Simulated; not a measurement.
# Formation energy and levels of the substitutional impurity Si_O in Ga2O3 (C2/m)

Aim: at which Fermi levels does Si_O in Ga2O3 (C2/m) change its charge? The model is a cell of 120 host atoms with 1 O taken out and 1 Si put in.

Main program and level: unnamed code; place-levels on r2SCAN runs: charge-transition levels and formation energies with image-charge correction and potential alignment at the atomic sites; PAW set soft_1.

**What experiment says.**

“Theoretical and experimental investigation of optical absorption anisotropy in beta-Ga2O3” (2015, arxiv:1511.02601) reports for Ga2O3, monoclinic beta, by polarised optical absorption, Tauc extrapolation (nominally undoped (010) EFG wafer, 0.65 mm thick, 300 K): band gap (optical absorption edge, E parallel to c) 4.54 eV [Absorption onset of a 0.65 mm thick n-type wafer at room temperature, not a fitted …].

In doubt: warnings of the run leave room for a lower electronic state (in some of the runs), so energies may not be the lowest and differences between runs may mislead.

### 1. The structure

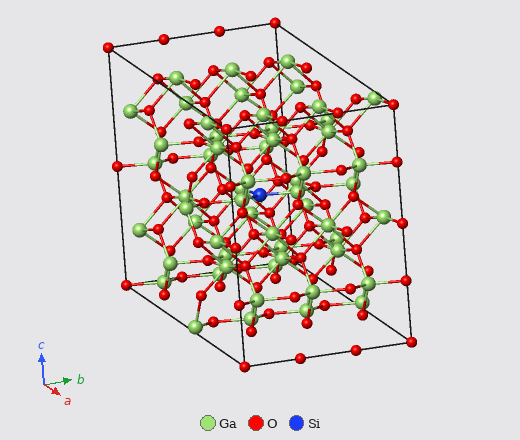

The cell as given, slightly off an axis (gallium green, oxygen red, silicon blue). Bonds to atoms that aren't drawn are left out. Some periodic images of atoms are drawn too.

The cell holds 120 atoms: 48 Ga, 71 O and 1 Si. Cell: a = 12.253 Å, b = 9.117 Å, c = 11.616 Å, α = 90.0°, β = 103.8°, γ = 90.0°. It derives from Ga2O3 (space group C2/m). Nearest the centre at fractional (0.504, 0.667, 0.372): Si90 at 0.00 Å, Ga48 at 1.84 Å, Ga88 at 1.84 Å, Ga81 at 1.94 Å, O91 at 2.81 Å, O59 at 2.85 Å, O99 at 2.85 Å, O53 at 2.89 Å.

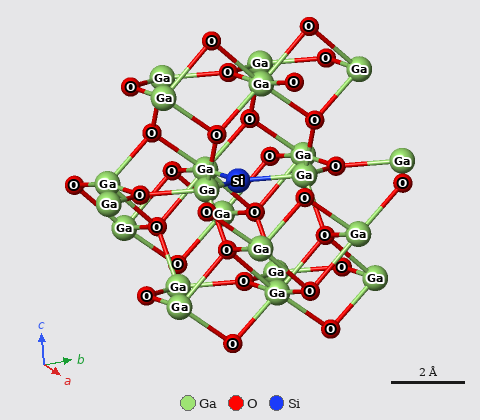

The atoms within 5 Å of the centre.

The host's dielectric constants go in as inputs: (4.07, 4.18, 4.18) for the electrons alone, principal values (10.78, 10.83, 13.86) with the ions, computed on the host (DFPT, PBEsol, on the r2SCAN cell), and a cell off the functional's own equilibrium shifts the ionic part.

The cell's shortest repeat is 9.1 Å.

### 2. Charge states

Levels follow from differences of total energies between charge states, each relaxed by itself.

Random displacements of about 0.05 Å break the site symmetry at the start, so that the relaxation can reach a distorted minimum if there is one. Forces are taken at one point at (¼, ¼, ¼). The cell holds 2 electrons more than the neutral one, with a uniform background that keeps it neutral on the whole.

The sampling was tested on the host first: at the k-points planned (1x1x1 shifted 0.25 0.25 0.25) its energy lies 0.000 eV an atom from the dense-mesh value, under the bound of 0.02 eV set for this test; that bounds the host's error, not the defect's.

One state's input; the others differ in charge, spin, start and seed, and in occupations where the table says so.

The input, qm2.relax/input.yaml:

```yaml
crystal:
  lattice:
    - [12.25319083, 0.0, -0.00523009]
    - [0.0, 3.03896096, 0.0]
    - [-1.38346229, 0.0, 5.64095242]
  atoms:
    - { symbol: Ga, position: [0.34129147, 0.0, 0.68554557] }
    - { symbol: Ga, position: [0.84129147, 0.5, 0.68554557] }
    - { symbol: Ga, position: [0.15870853, 0.5, 0.31445443] }
    - { symbol: Ga, position: [0.65870853, 0.0, 0.31445443] }
    - { symbol: Ga, position: [0.4094761, 0.5, 0.2051927] }
    - { symbol: Ga, position: [0.9094761, 0.0, 0.2051927] }
    - { symbol: Ga, position: [0.0905239, 0.0, 0.7948073] }
    - { symbol: Ga, position: [0.5905239, 0.5, 0.7948073] }
    - { symbol: O, position: [0.003746, 0.5, 0.74380369] }
    - { symbol: O, position: [0.503746, 0.0, 0.74380369] }
    - { symbol: O, position: [0.496254, 0.0, 0.25619631] }
    - { symbol: O, position: [0.996254, 0.5, 0.25619631] }
    - { symbol: O, position: [0.32666853, 0.5, 0.43647625] }
    - { symbol: O, position: [0.82666853, 0.0, 0.43647625] }
    - { symbol: O, position: [0.17333147, 0.0, 0.56352375] }
    - { symbol: O, position: [0.67333147, 0.5, 0.56352375] }
    - { symbol: O, position: [0.16419004, 0.0, 0.10911846] }
    - { symbol: O, position: [0.66419004, 0.5, 0.10911846] }
    - { symbol: O, position: [0.33580996, 0.5, 0.89088154] }
    - { symbol: O, position: [0.83580996, 0.0, 0.89088154] }
  supercell: [1, 3, 2]
  defects: [{ substitution: { at: 89, symbol: Si } }]
total_charge: -2
basis:
  ecutwfc: 500
  xc_grid: 2
hamiltonian:
  xc: r2scan
  pseudopotentials: { kind: paw, paw: { folder: soft_1 } }
kpoints:
  mp_grid: { grid: [1, 1, 1], shift: [0.25, 0.25, 0.25] }
scf:
  occupations: { method: fixed }
  max_iter: 80
output:
  forces: true
  charged_corrections:
    epsilon: [4.07, 4.18, 4.18]
    static_epsilon: [[11.02, 0.0, -0.83], [0.0, 10.83, 0.0], [-0.83, 0.0, 13.62]]
relax:
  f_tol: 0.02
  max_steps: 80
  random_displacement: { amplitude: 0.05, seed: 3579 }
checkpoint:
  write: "../qm2.relax.run"
  compress: false
  write_wavefunctions: true
  write_every: 100000
```

Command:

```
> dft run input.yaml --threads 32 --pin off --max-ram 56524MiB --backend cuda --events-out ev --progress --plain --runs-dir out --max-vram 78GiB
```

The relaxed structure is kept and the sampling changed to a 2×2×2 shifted mesh.

The run of this state that the levels use, under r2SCAN:

The input, qm2.point/input.yaml:

```yaml
crystal:
  checkpoint: "../qm2.relax.run"
  host: checkpoint
total_charge: -2
basis:
  ecutwfc: 500
  xc_grid: 2
hamiltonian:
  xc: r2scan
  pseudopotentials: { kind: paw, paw: { folder: soft_1 } }
kpoints:
  mp_grid: { grid: [2, 2, 2], shift: [0.5, 0.5, 0.5] }
scf:
  occupations: { method: fermi_dirac, width: 0.01 }
  max_iter: 80
output:
  forces: true
  eigenvalues: true
  charged_corrections:
    epsilon: [4.07, 4.18, 4.18]
    static_epsilon: [[11.02, 0.0, -0.83], [0.0, 10.83, 0.0], [-0.83, 0.0, 13.62]]
    defect_position: [0.503746, 0.666667, 0.371902]
  eigenstates: { localisation: true }
  populations: true
checkpoint:
  read: "../qm2.relax.run"
  write: "../qm2.point.run"
  compress: false
  write_wavefunctions: false
  write_every: 100000
```

Relaxations under r2SCAN at one point at (¼, ¼, ¼); times on 1 × NVIDIA GB200 with 32 threads of Arm Neoverse V2, shared host:

| charge | moment (μB) | occupations | outcome | steps | largest displacement against the far atoms (Å) | time |
| --- | --- | --- | --- | --- | --- | --- |
| −2 | 0 | fixed | converged | 12 | 0.66 | 16 s |
| −1 | 1 | fixed | converged | 11 | 0.59 | 27 s |
| 0 | 0 | fixed | converged | 10 | 0.67 | 16 s |
| 0 | 2 | fixed | converged | 18 | 0.74 | 40 s |
| −2 | 2 | fixed | converged | 8 | 0.58 | 23 s |

Single points under r2SCAN at a 2×2×2 shifted mesh; times on 1 × NVIDIA GB200 with 32 threads of Arm Neoverse V2, shared host:

| charge | moment (μB) | occupations | outcome | time |
| --- | --- | --- | --- | --- |
| −2 | 0 | fermi-dirac | converged | 7.4 s |
| −1 | 1 | fermi-dirac | converged | 20 s |
| 0 | 0 | fermi-dirac | converged | 8.4 s |
| 0 | 2 | fermi-dirac | converged | 20 s |
| −2 | 2 | fermi-dirac | converged | 20 s |

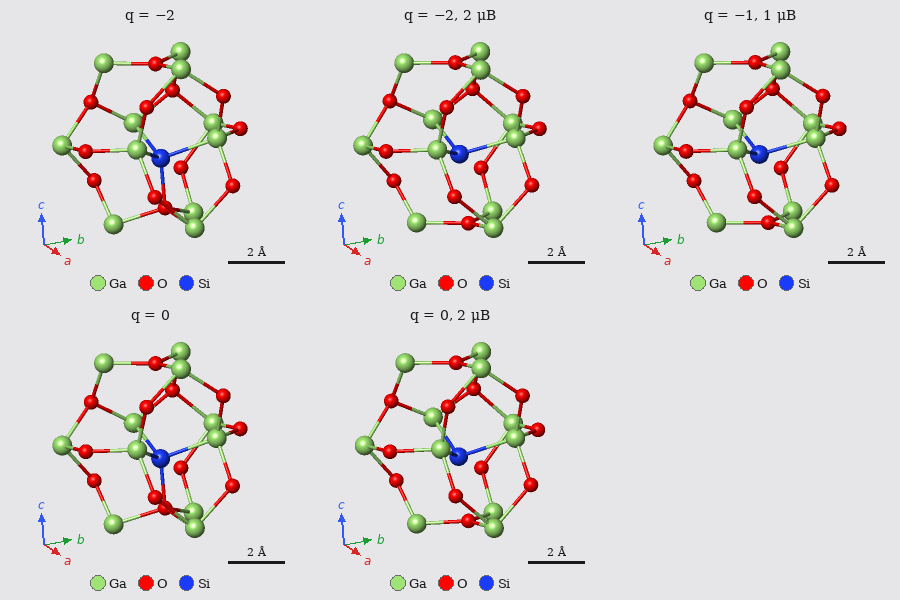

The structures near the centre after relaxation with r2SCAN, by charge.

Distances (Å) from Si90 to the nearest atoms after relaxation with r2SCAN:

| charge | moment (μB) | 1. | 2. | 3. | 4. | 5. | 6. |
| --- | --- | --- | --- | --- | --- | --- | --- |
| −2 | 0 | O 1.79 | Ga 2.21 | Ga 2.22 | Ga 2.22 | O 2.70 | O 2.71 |
| −2 | 2 | Ga 2.20 | Ga 2.20 | Ga 2.20 | O 2.51 | O 2.73 | O 2.73 |
| −1 | 1 | Ga 2.19 | Ga 2.20 | Ga 2.20 | O 2.48 | O 2.72 | O 2.73 |
| 0 | 0 | O 1.79 | Ga 2.21 | Ga 2.22 | Ga 2.22 | O 2.70 | O 2.70 |
| 0 | 2 | Ga 2.21 | Ga 2.32 | Ga 2.33 | O 2.36 | O 2.55 | O 2.56 |

### 3. Placing the levels, r2SCAN

A charged cell interacts with its images and the background, and its potential has another zero than the host's. place-levels removes the first by a point-charge model, screened by the static dielectric constant since the ions have relaxed around the charge, and the second by comparing potentials at atoms far from the defect.

The host is a run of the defect-free crystal in the same cutoffs, grids and k-points, so that basis and sampling errors cancel in part in the differences. Its band edges come from a run of the primitive cell that searches the zone for them. The host is run in a cell of 20 atoms on a matching mesh. Chemical potentials are energies per atom of O (O2 molecule) and Si (diamond), run with the same functional and cutoff.

The input, levels.point.yaml:

```yaml
host:
  run: host.point.run
  levels_from: { run: edges.point.run }
states: [qm2.point.run, qm1_M1.point.run, q0.point.run, q0_M2.point.run, qm2_M2.point.run]
geometry_from:
  qm2.point.run: qm2.relax.run
  qm1_M1.point.run: qm1_M1.relax.run
  q0.point.run: q0.relax.run
  q0_M2.point.run: q0_M2.relax.run
  qm2_M2.point.run: qm2_M2.relax.run
  host.point.run: host.relax.run
chemical_potentials:
  O:
    energy: -565.989614
    dataset: <sha256 of the dataset>
  Si:
    energy: -639.06578
    dataset: <sha256 of the dataset>
epsilon: [4.07, 4.18, 4.18]
static_epsilon:
  - [11.02, 0.0, -0.83]
  - [0.0, 10.83, 0.0]
  - [-0.83, 0.0, 13.62]
vertical:
  - { from: qm2.point.run, to: qm2.point_neutral.run }
  - { from: qm1_M1.point.run, to: qm1_M1.point_neutral.run }
  - { from: qm2_M2.point.run, to: qm2_M2.point_neutral.run }
```

Command:

```
> dft place-levels levels.point.yaml -- --threads 32 --pin off --max-ram 56524MiB --backend cuda --max-vram 78GiB
```

Numbers of over 12 decimals in the logs are rounded to 6 here.

Output:

```text
[... repeated set-up lines and file paths are left out, and long positions are rounded to six places ...]
(0/-1) 4.333 eV above the valence edge (+4.466 eV without the band-filling correction), in the conduction band; not on the lower envelope
(-1/-2) 3.035 eV above the valence edge (+3.663 eV without the band-filling correction), 0.000 eV under the conduction edge; not on the lower envelope
(0/-2) 3.684 eV above the valence edge (+4.065 eV without the band-filling correction), in the conduction band: charges between them are lowest nowhere
formation energy of charge 0: +7.430 eV with the Fermi level at the valence edge
formation energy of charge -1: +11.763 eV with the Fermi level at the valence edge
formation energy of charge -2: +14.798 eV with the Fermi level at the valence edge
vertical -2 to 0: no energy, since no alignment is typed
  the change from vertical[0].from (qm2.point.run) to vertical[0].to (qm2.point_neutral.run): by its potential at epsilon [4.07, 4.18, 4.18] it stands at 0.509 0.666 0.892, with an rms radius of about 6.7 Å (4.3 3.5 3.8 Å across the planes of the cell's [...]
vertical -1 to 0: no energy, since no alignment is typed
  the change from vertical[1].from (qm1_M1.point.run) to vertical[1].to (qm1_M1.point_neutral.run): by its potential at epsilon [4.07, 4.18, 4.18] it stands at 0.473 0.666 0.303, with an rms radius of about 1.8 Å (0.8 0.8 1.4 Å across the planes of the cell's [...]
vertical -2 to 0: no energy, since no alignment is typed
  the change from vertical[2].from (qm2_M2.point.run) to vertical[2].to (qm2_M2.point_neutral.run): by its potential at epsilon [4.07, 4.18, 4.18] it stands at 0.472 0.667 0.316, with an rms radius of about 4.0 Å (2.3 1.8 2.7 Å across the planes of the cell's [...]
  edges by r2scan of host.levels_from (edges.point.run), its mesh sampled to repeats of 27.35 Å (the valence edge +0.028 eV and the conduction edge -0.706 eV from those of the host's own run), gap 3.035 eV; the host is sampled to repeats of 29.47 Å
  the defect's cells are sampled to repeats of 29.47 Å, like sampling
  charge 0: +0.000 eV for its dipole among its images, +0.000 omitted
  charge -1: -222987.9788 eV with its correction of +0.023 eV, at epsilon [[11.02, 0, -0.83], [0, 10.83, 0], [-0.83, 0, 13.62]], aligned at sites: +0.1352 eV, mean over 88 atomic sites at or beyond 4.56 Å from the defect at [0.5037, 0.6667, 0.3719], with [...]
  charge -2: -222976.6533 eV with its correction of +0.196 eV, at epsilon [[11.02, 0, -0.83], [0, 10.83, 0], [-0.83, 0, 13.62]], aligned at sites: +0.2186 eV, mean over 88 atomic sites at or beyond 4.56 Å from the defect at [0.5037, 0.6667, 0.3719], with [...]
  charge 0: states[3] (q0_M2.point.run) stands 2.080 eV higher, with a moment of 2.00 μB against 0.00
  charge -2: states[4] (qm2_M2.point.run) stands 0.582 eV higher, with a moment of 2.00 μB against 0.00
  of states[1] (qm1_M1.point.run): a band-filling correction moves a carrier to the host's band edge, which changes its energy by -0.133 eV; stability_check_not_made
  of states[0] (qm2.point.run): it parts from the run at its places by a charge that spreads by about 3.5 Å along one vector (1.6 Å or more is wide), by its potential at epsilon [4.07, 4.18, 4.18], taken for that of held ions (one typed too small widens it), [...]
  of states[3] (q0_M2.point.run): its moments are held at its close (magnetization.spin_locking), by a field of 0.091 eV a Bohr magneton, and its energy and levels are of the state that this holds: a run that lets them go can end lower; [...]
  of states[4] (qm2_M2.point.run): it parts from the run at its p
```

Run time: 0.64 s. Hardware: 32 threads of Arm Neoverse V2, shared host.

Levels between the charges placed, in eV above the valence top:

|  | gap (eV) | (0/−1) | (−1/−2) |
| --- | --- | --- | --- |
| r2SCAN | 3.04 | 4.33 | 3.04 |

Corrections by state:

| charge | moment (μB) | image terms and alignment (eV) | band filling (eV) | ε used | over the lowest of its charge, as the program ranks them, band filling apart (eV) |
| --- | --- | --- | --- | --- | --- |
| 0 | 0.0 | 0.000 | - | - | 0.000 |
| −1 | 1.0 | 0.023 | -0.133 | principal values (10.78, 10.83, 13.86) | 0.000 |
| −2 | 0.0 | 0.196 | -0.762 | principal values (10.78, 10.83, 13.86) | 0.000 |
| 0 | 2.0 | 0.000 | - | - | 2.080 |
| −2 | 2.0 | 0.254 | - | principal values (10.78, 10.83, 13.86) | 0.582 |

The charged structures listed were also run neutral, and place-levels reads from each pair, by the potential or the spins, how wide the charge is by which they differ; that can be the carrier of either run.

| charge | rms radius (Å) | spread where it is widest against the cell (Å) | wide from (Å) | reading |
| --- | --- | --- | --- | --- |
| −1 | 1.8 | 1.43 | 1.95 | narrow |
| −2 | 6.7 | 3.45 | 1.58 | wide |

The neutral runs of these pairs need not share the spin of the lowest neutral state, and very wide values only mean spread over the cell.

From the program's caveats on the states, each cut to its opening words:

- charge −1 (1 μB): a band-filling correction moves a carrier to the host's band edge, which changes its energy by -0.133 eV
- charge −1 (1 μB), 0 (2 μB), −2 (2 μB): flagged: stability check not made
- charge −2: it parts from the run at its places by a charge that spreads by about 3.5 Å along one vector (1.6 Å or more is wide), by its potential at epsilon [4.07, 4.18, [...]
- charge −2: a band-filling correction moves a carrier to the host's band edge, which changes its energy by -0.762 eV
- charge −2: its alignment with the host at atomic sites is doubtful: the mean over the far sites moves by -0.0519 eV from their farther parts to their nearer, more than [...]
- charge 0 (2 μB): its moments are held at its close (magnetization.spin_locking), by a field of 0.091 eV a Bohr magneton, and its energy and levels are of the state that this [...]
- charge −2 (2 μB): it parts from the run at its places by a charge that spreads by about 2.7 Å along one vector (2 Å or more is wide), by its potential at epsilon [4.07, 4.18, [...]
- charge −2 (2 μB): its moments are held at its close (magnetization.spin_locking), by a field of 0.092 eV a Bohr magneton, and its energy and levels are of the state that this [...]

The host's formation energy from the elements is -2.085 eV per atom; it sets how far the chemical potentials can move.

Formation energies (eV), Ga-rich (Δμ(Ga) = 0.00 eV, Δμ(O) = -3.48 eV, Δμ(Si) = 0.00 eV):

| charge | Fermi level at the valence top | at the conduction bottom |
| --- | --- | --- |
| 0 | 3.95 | 3.95 |
| −1 | 8.29 | 5.25 |
| −2 | 11.32 | 5.25 |

Formation energies (eV), O-rich (Δμ(O) = 0.00 eV, Δμ(Ga) = -5.21 eV, Δμ(Si) = 0.00 eV):

| charge | Fermi level at the valence top | at the conduction bottom |
| --- | --- | --- |
| 0 | 7.43 | 7.43 |
| −1 | 11.76 | 8.73 |
| −2 | 14.80 | 8.73 |

### 4. The same at the relaxations' own k-points

The relaxations' own energies give the levels at their sampling, for comparison.

The input, levels.relax_mesh.yaml:

```yaml
host:
  run: host.relax.run
  levels_from: { run: edges.relax.run }
states: [qm2.relax.run, qm1_M1.relax.run, q0.relax.run, q0_M2.relax.run, qm2_M2.relax.run]
chemical_potentials:
  O:
    energy: -565.989614
    dataset: <sha256 of the dataset>
  Si:
    energy: -639.06578
    dataset: <sha256 of the dataset>
```

Command:

```
> dft place-levels levels.relax_mesh.yaml -- --threads 32 --pin off --max-ram 56524MiB --backend cuda --max-vram 78GiB
```

Output:

```text
[...]
formation energy of charge 0: +7.432 eV with the Fermi level at the valence edge
formation energy of charge -1: +11.766 eV with the Fermi level at the valence edge
formation energy of charge -2: +14.801 eV with the Fermi level at the valence edge
  edges by r2scan of host.levels_from (edges.relax.run), its mesh sampled to repeats of 27.35 Å (the valence edge +0.047 eV and the conduction edge -0.872 eV from those of the host's own run), gap 3.035 eV; the host is sampled to repeats of 14.77 Å
[... the lines on each state left out ...]
```

The job ended after 0.23 s (32 threads).

Levels between neighbouring charges, in eV above the valence top:

|  | gap (eV) | (0/−1) | (−1/−2) |
| --- | --- | --- | --- |
| one point at (¼, ¼, ¼) | 3.04 | 4.33 | 3.04 |
| a 2×2×2 shifted mesh | 3.04 | 4.33 | 3.04 |

Going from one point at (¼, ¼, ¼) to a 2×2×2 shifted mesh moves formation energies against the elements by up to 0.00 eV; band-filling terms, which differ between samplings, are in these energies.

### 5. What came out

| Item | Value |
| --- | --- |
| gap of the host | 3.04 eV (r2SCAN) |
| level (0/minus 1) | 4.33 eV above the valence top, past the conduction bottom, not a change between lowest states (4.47 eV above the valence top without the band-filling term) |
| level (minus 1/minus 2) | 3.04 eV above the valence top, at the conduction bottom, not a change between lowest states (3.66 eV above the valence top without the band-filling term) |
| lowest of the charges placed, just above the valence top (0.02 eV) | 0 |
| lowest of the charges placed, just below the conduction bottom (0.02 eV) | 0 |
| lowest formation energy at mid-gap of the charges run, Ga-rich | 3.95 eV |
| lowest formation energy at mid-gap of the charges run, O-rich | 7.43 eV |

In words: Of the charges placed (−2, −1 and 0), 0 is the lowest from 0.02 eV above the valence top to 0.02 eV below the conduction bottom, a gap of 3.04 eV. Charges above 0 were not placed, so these runs say nothing of levels that involve them. States placed: 0 at 0 μB and 2 μB; −1 at 1 μB; −2 at 0 μB and 2 μB. Other spin states or structures, where not listed, weren't placed. The program finds carriers beyond a band edge of the host and adds a band-filling term at charge −2 (-0.76 eV) and −1 (-0.13 eV); steps to such a charge show no bound level, and a defect level inside a band would be read the same way. Si is taken at its element; compounds, which aren't counted here, bound the chemical potentials and would shift these formation energies. Going from one point at (¼, ¼, ¼) to a 2×2×2 shifted mesh moves formation energies against the elements by up to 0.00 eV; band-filling terms, which differ between samplings, are in these energies. The program doubts the alignment of potentials for at least one state, a sign that the cell is small. Keep in mind: r2SCAN makes the gap too small and tends to spread out bound carriers; where a gas molecule sets a chemical potential or the host's formation energy, its binding is uncorrected.

Computed beside measured:

| quantity | measured | r2SCAN |
| --- | --- | --- |
| band gap (least gap of the host; the measured gap is an optical one, which needn't be the least gap) (eV) | 4.54 | 3.04 (-1.50 eV) |

Measured values from arxiv:1511.02601 (2015).

How well it matches: The band gap is off by -1.50 eV. Local and semilocal functionals usually give gaps below the measured ones. An optical gap can lie under the band gap by the exciton's binding. Zero-point and thermal motion shift the measured gap.

[Logs are printed without paths, hosts, clocks, repeated set-up lines and the standing remarks that a program may print on its own settings, such as how far it seeks lower states.]

[Hosts, paths, dates, database ids (printed as entryN), source tags and the programs' standing remarks are cut or masked in the printed files.]

[Where a table of states has a column of steps, it counts the stored structures, which are thinned; the runs took as many ionic steps or more.]

[A defect's name tells the site on which it was built; relaxed atoms can leave that site.]

[For some hosts the program warned that the k-mesh of the response run may be too coarse for force constants and the static dielectric constant; such warnings are not shown here.]
